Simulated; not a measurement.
# Phonons of BP with LDA and PBE

BP (space group F4̄3m, No. 216). Each set was computed at the lattice constants that its functional gives at zero pressure. Both runs share their settings: phonons by linear response on a 4 × 4 × 4 mesh of wavevectors (a plane-wave cutoff of 420 eV and 12 × 12 × 12 k-points).

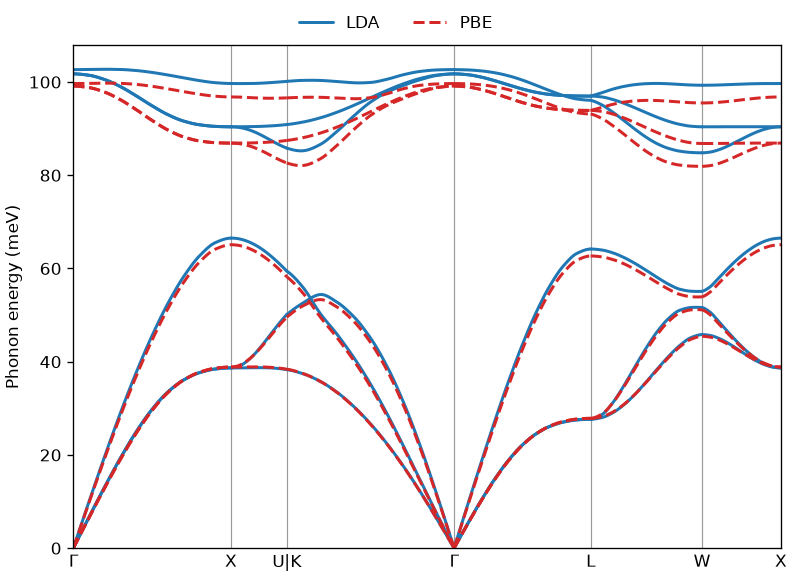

| functional | lattice constants | highest frequency on the path |
| --- | --- | --- |
| LDA | a = 4.490 Å | 102.7 meV |
| PBE | a = 4.548 Å | 99.8 meV |

LDA has the smaller cell and the higher top frequency, PBE the larger cell and the lower: 3.9 % more volume goes with a top frequency 2.9 % lower. At X the lowest branch lies at 38.7 meV (LDA) and 38.9 meV (PBE).

Wall times of the underlying runs (DFPT phonons, BP, 2 atoms, k-mesh 12×12×12, cutoff 420 eV, q-mesh 4×4×4), on shared hosts:

| level | hardware | wall time |
| --- | --- | --- |
| LDA | 4 threads of Arm Neoverse V2 | 48 s |
| PBE | 2 threads of Intel Xeon 6975P-C (Granite Rapids) | 62 s |
